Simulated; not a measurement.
# BH7NPSi: a spread of methods and bases, part 2 of 2

Gaussian basis; the settings change from run to run. Earlier steps stand in the parts before.

## 7. B3LYP5/ANO-RCC-VTZP

This run has multiplicity 3, atoms shaken by 0.15 Å, a point charge of 2.00 e beside it.

Input file in.yaml:

```yaml
crystal:
  periodic: [false, false, false]
  atoms:
    - {symbol: B, position_ang: [-0.430543, 0.795596, -0.284158]}
    - {symbol: Si, position_ang: [0.228800, 0.017473, 0.446403]}
    - {symbol: N, position_ang: [0.125419, -1.077088, 1.783223]}
    - {symbol: P, position_ang: [-0.039798, -1.067504, -1.614095]}
    - {symbol: H, position_ang: [-0.417427, 1.832933, -0.887312]}
    - {symbol: H, position_ang: [-1.786196, 0.836904, 0.173708]}
    - {symbol: H, position_ang: [2.016404, 0.133272, 0.148133]}
    - {symbol: H, position_ang: [1.109763, -2.002984, 1.909516]}
    - {symbol: H, position_ang: [-0.866856, -1.174191, 2.604437]}
    - {symbol: H, position_ang: [0.878763, -0.130047, -2.425682]}
    - {symbol: H, position_ang: [-1.132742, 0.011701, -1.735967]}
basis:
  gaussian: {orbitals: ANO-RCC-VTZP, point_charges: [{charge: 2.00, position_ang: [6.250, 0.922, -0.424]}]}
magnetization: {spin_polarized: true, initial_magnetization: 2}
hamiltonian: {xc: {name: B3LYP5}}
output: {forces: true}
```

Started as:

```console
$ dft run in.yaml --threads 2 --pin off --events-out ev --progress --plain --max-ram 4352MiB
```

The log of the run, shortened:

```text
Functional definition: B3LYP5
  name "B3LYP5"
  cite "Stephens, Devlin, Chabalowski & Frisch, J. Phys. Chem. 98, 11623 (1994) doi:10.1021/j100096a001"
  cite "Becke, Phys. Rev. A 38, 3098 (1988) doi:10.1103/PhysRevA.38.3098"
  cite "Lee, Yang & Parr, Phys. Rev. B 37, 785 (1988) doi:10.1103/PhysRevB.37.785"
  cite "Vosko, Wilk & Nusair, Can. J. Phys. 58, 1200 (1980) doi:10.1139/p80-159"
[...]
1623 factors; their error is unknown
[...]
mean field -19467.47852171 eV, -715.4166401419 hartree, gradient 3.7e-6 eV, S^2 2.012082; 10 other end points of the search recorded, 0 dependent functions left out
[...]
reference -19467.47888040 eV, -715.4166533237 hartree; 25, 23 occupied and 201, 203 virtual orbitals, 1623 factors
Total energy: -19467.47888040 eV, -715.4166533237 hartree
Relativity: scalar
Atom 0 at    -0.430543     0.795596    -0.284158 Å, force   -30.954029    31.934630   -28.652462 eV/Å
Atom 1 at     0.228800     0.017473     0.446403 Å, force    30.889230   -30.050350    28.881788 eV/Å
Atom 2 at     0.125419    -1.077088     1.783223 Å, force    -0.191455    -4.029773     3.213445 eV/Å
Atom 3 at    -0.039798    -1.067504    -1.614095 Å, force     0.209732     2.403024    -1.289706 eV/Å
Atom 4 at    -0.417427     1.832933    -0.887312 Å, force     0.458712    -0.628730     0.260037 eV/Å
Atom 5 at    -1.786196     0.836904     0.173708 Å, force     2.575370    -0.371141    -0.697052 eV/Å
Atom 6 at     2.016404     0.133272     0.148133 Å, force    -0.735579    -0.729224     0.227934 eV/Å
Atom 7 at     1.109763    -2.002984     1.909516 Å, force    -4.064532     3.915762    -0.168833 eV/Å
Atom 8 at    -0.866856    -1.174191     2.604437 Å, force     3.985729     0.116318    -3.118125 eV/Å
Atom 9 at     0.878763    -0.130047    -2.425682 Å, force    -0.886360    -1.384004     1.124982 eV/Å
Atom 10 at    -1.132742     0.011701    -1.735967 Å, force     0.418292    -0.934340    -0.100378 eV/Å
Dipole moment:    -3.281439    -1.203149     0.276417 e Å
```

It took 80 s on 2 threads of Arm Neoverse V1, shared host; peak memory 1.4 GiB.

Largest force 52.905 eV/Å, dipole 16.84 D, ⟨S²⟩ 2.012.

## 8. PBE0/cc-pVTZ-DK

This run has D3(BJ) dispersion.

Input file in.yaml:

```yaml
crystal:
  periodic: [false, false, false]
  atoms:
    - {symbol: B, position_ang: [-0.717732, 1.155314, -0.314324]}
    - {symbol: Si, position_ang: [0.636340, 0.006708, 0.458142]}
    - {symbol: N, position_ang: [0.333676, -0.927909, 1.852989]}
    - {symbol: P, position_ang: [-0.044927, -0.869591, -1.577097]}
    - {symbol: H, position_ang: [-0.423913, 2.084362, -1.004016]}
    - {symbol: H, position_ang: [-1.860593, 0.969659, -0.002323]}
    - {symbol: H, position_ang: [2.093724, 0.222398, 0.316831]}
    - {symbol: H, position_ang: [0.899265, -1.723468, 2.097724]}
    - {symbol: H, position_ang: [-0.598735, -0.999202, 2.224683]}
    - {symbol: H, position_ang: [0.865817, -0.087957, -2.333862]}
    - {symbol: H, position_ang: [-1.117422, 0.112684, -1.698247]}
basis:
  gaussian: {orbitals: cc-pVTZ-DK}
hamiltonian: {xc: {name: PBE0}, dispersion: d3bj}
```

Same command.

The log of the run:

```text
Functional definition: PBE0
  name "PBE0"
  cite "Adamo & Barone, J. Chem. Phys. 110, 6158 (1999) doi:10.1063/1.478522"
  cite "Perdew, Burke & Ernzerhof, Phys. Rev. Lett. 77, 3865 (1996) doi:10.1103/PhysRevLett.77.3865"
  parent pbe
  parameter a = 0.25
  parameter kappa = 0.804
  parameter beta = 0.06672455060314922
  exchange = (1 - a)*pbe_x(kappa = kappa, mu = beta*pi^2/3) + a*exact_x
  correlation = pbe_c(beta = beta)
1382 factors; their error is unknown
mean field evaluation 1: about -19470.6014 eV, gradient 6.0e1 eV
mean field evaluation 2: about -19461.7732 eV, gradient 8.2e1 eV
mean field evaluation 4: about -19478.2338 eV, gradient 3.8e0 eV
mean field evaluation 8: about -19478.2771 eV, gradient 7.0e-2 eV
mean field evaluation 16: about -19478.3798 eV, gradient 6.0e-5 eV
mean field -19478.37979680 eV, -715.8172546125 hartree, gradient 6.0e-5 eV, S^2 0.000000; 0 other end points of the search recorded, 0 dependent functions left out
reference -19478.37982971 eV, -715.8172558217 hartree; 24, 24 occupied and 202, 202 virtual orbitals, 1382 factors
Total energy: -19478.62162543 eV, -715.8261416504 hartree
Relativity: scalar
```

Run time: 4 s. Hardware: 2 threads of Arm Neoverse V1, shared host; peak memory 0.42 GiB.

## 9. B97/cc-pVTZ

Set apart from the defaults: charge -1, multiplicity 2, atoms shaken by 0.15 Å.

Input file in.yaml:

```yaml
crystal:
  periodic: [false, false, false]
  atoms:
    - {symbol: B, position_ang: [-0.599973, 1.216822, -0.431835]}
    - {symbol: Si, position_ang: [0.673342, -0.046826, 0.265351]}
    - {symbol: N, position_ang: [0.383827, -1.045540, 1.772318]}
    - {symbol: P, position_ang: [0.080570, -1.003321, -1.711979]}
    - {symbol: H, position_ang: [-0.233185, 1.946010, -0.714154]}
    - {symbol: H, position_ang: [-1.778429, 1.192636, 0.217736]}
    - {symbol: H, position_ang: [2.114034, 0.372150, 0.228363]}
    - {symbol: H, position_ang: [0.925309, -1.631182, 2.060976]}
    - {symbol: H, position_ang: [-0.558044, -1.174157, 2.241874]}
    - {symbol: H, position_ang: [0.668813, -0.046712, -2.360507]}
    - {symbol: H, position_ang: [-1.291531, 0.210453, -1.712765]}
basis:
  gaussian: {orbitals: cc-pVTZ}
total_charge: -1
magnetization: {spin_polarized: true, initial_magnetization: 1}
hamiltonian: {xc: {name: B97}}
```

Launched as before.

The log of the run, shortened:

```text
Functional definition: B97
  name "B97"
  cite "Becke, J. Chem. Phys. 107, 8554 (1997) doi:10.1063/1.475007"
[...]
      + integral(e_c_pw_opposite_spin*poly(b97_u_opposite, cos0, cos1, cos2))
1359 factors; their error is unknown
[...]
mean field -19440.65072646 eV, -714.4307368512 hartree, gradient 6.6e-5 eV, S^2 0.754743; 0 other end points of the search recorded, 0 dependent functions left out
reference -19440.65075675 eV, -714.4307379643 hartree; 25, 24 occupied and 201, 202 virtual orbitals, 1359 factors
Total energy: -19440.65075675 eV, -714.4307379643 hartree
```

Run time: 22 s. Hardware: 2 threads of Arm Neoverse V1, shared host; peak memory 0.83 GiB.

⟨S²⟩ 0.755.

## 10. B97/aug-cc-pVTZ

Set apart from the defaults: charge +1, multiplicity 2.

Input file in.yaml:

```yaml
crystal:
  periodic: [false, false, false]
  atoms:
    - {symbol: B, position_ang: [-0.717732, 1.155314, -0.314324]}
    - {symbol: Si, position_ang: [0.636340, 0.006708, 0.458142]}
    - {symbol: N, position_ang: [0.333676, -0.927909, 1.852989]}
    - {symbol: P, position_ang: [-0.044927, -0.869591, -1.577097]}
    - {symbol: H, position_ang: [-0.423913, 2.084362, -1.004016]}
    - {symbol: H, position_ang: [-1.860593, 0.969659, -0.002323]}
    - {symbol: H, position_ang: [2.093724, 0.222398, 0.316831]}
    - {symbol: H, position_ang: [0.899265, -1.723468, 2.097724]}
    - {symbol: H, position_ang: [-0.598735, -0.999202, 2.224683]}
    - {symbol: H, position_ang: [0.865817, -0.087957, -2.333862]}
    - {symbol: H, position_ang: [-1.117422, 0.112684, -1.698247]}
basis:
  gaussian: {orbitals: aug-cc-pVTZ}
total_charge: 1
magnetization: {spin_polarized: true, initial_magnetization: 1}
hamiltonian: {xc: {name: B97}}
output: {forces: true}
```

The command is unchanged.

The log of the run, shortened:

```text
Functional definition: B97
  name "B97"
  cite "Becke, J. Chem. Phys. 107, 8554 (1997) doi:10.1063/1.475007"
[...]
      + integral(e_c_pw_opposite_spin*poly(b97_u_opposite, cos0, cos1, cos2))
1574 factors; their error is unknown
[...]
mean field -19436.85318105 eV, -714.2911796314 hartree, gradient 4.7e-5 eV, S^2 0.758980; 0 other end points of the search recorded, 0 dependent functions left out
[...]
reference -19436.85321610 eV, -714.2911809192 hartree; 24, 23 occupied and 329, 330 virtual orbitals, 1574 factors
Total energy: -19436.85321610 eV, -714.2911809192 hartree
Atom 0 at    -0.717732     1.155314    -0.314324 Å, force    -1.417955     0.906275    -1.107110 eV/Å
Atom 1 at     0.636340     0.006708     0.458142 Å, force     1.688945    -0.800209     1.556099 eV/Å
Atom 2 at     0.333676    -0.927909     1.852989 Å, force    -0.430877     0.249887    -0.881840 eV/Å
Atom 3 at    -0.044927    -0.869591    -1.577097 Å, force    -0.298718     0.051202    -0.439086 eV/Å
Atom 4 at    -0.423913     2.084362    -1.004016 Å, force     0.145409    -0.112515     0.250640 eV/Å
Atom 5 at    -1.860593     0.969659    -0.002323 Å, force     0.263220    -0.027849     0.294346 eV/Å
Atom 6 at     2.093724     0.222398     0.316831 Å, force    -0.106810    -0.082365    -0.089955 eV/Å
Atom 7 at     0.899265    -1.723468     2.097724 Å, force     0.434685     0.041925     0.408460 eV/Å
Atom 8 at    -0.598735    -0.999202     2.224683 Å, force    -0.272978    -0.114364     0.168334 eV/Å
Atom 9 at     0.865817    -0.087957    -2.333862 Å, force     0.048045     0.000453    -0.060066 eV/Å
Atom 10 at    -1.117422     0.112684    -1.698247 Å, force    -0.052968    -0.112440    -0.099822 eV/Å
Dipole moment:    -0.006713    -0.186211     0.048710 e Å
```

It took 46 s on 2 threads of Arm Neoverse V1, shared host; peak memory 1.1 GiB.

Largest force 2.432 eV/Å, ⟨S²⟩ 0.759.

## 11. The runs in one table

```tsv
level	charge	multiplicity	geometry	functions	energy (eV)	time
revPBE0/def2-mTZVPP	0	1	relaxed	132	-19443.728	1.4 s
SPW92/def2-TZVPP	0	1	scaled	244	-19352.726	2.7 s
B2GP-PLYP/def2-TZVPD	0	1	shaken, point charge	223	-19434.956	11 s
r2SCAN/pcseg-2	0	1	scaled	226	-19443.650	3.9 s
LC-wPBE/def2-mTZVPP	0	3	relaxed	132	-19436.611	8 s
B3LYP5/ANO-RCC-VTZP	0	3	shaken, point charge	226	-19467.479	80 s
PBE0/cc-pVTZ-DK	0	1	relaxed	226	-19478.622	4 s
B97/cc-pVTZ	-1	2	shaken	226	-19440.651	22 s
B97/aug-cc-pVTZ	1	2	relaxed	353	-19436.853	46 s
```

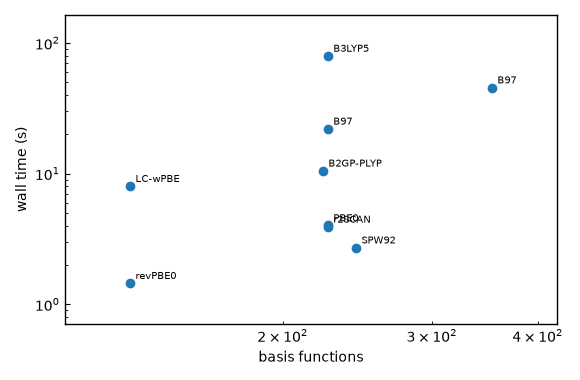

Wall time against the number of basis functions (shared host).

## 12. Results

The summary covers parts 1 to 2.

```
                                         quantity                       value
                                             runs                           9
                                         quickest  revPBE0/def2-mTZVPP, 1.4 s
                                          slowest   B3LYP5/ANO-RCC-VTZP, 80 s
spread of total energies, same state and geometry                     34.9 eV
```

In words: B3LYP5/ANO-RCC-VTZP took 55 times as long as revPBE0/def2-mTZVPP. The jobs differ in tasks and options as well as level. Total energies at one charge and spin differ by 35 eV between levels, so only differences within one level mean anything. Some of these runs are scalar-relativistic and others not, which shifts the totals of all-electron atoms past neon by eV; core potentials, where a basis has them, take the core out of the total altogether. At the PBE0-D4/def2-TZVP geometry and in the same state, runs without warnings or point charges leave forces up to 0.28 eV/Å (revPBE0/def2-mTZVPP), against 5.1 eV/Å where the atoms were moved.
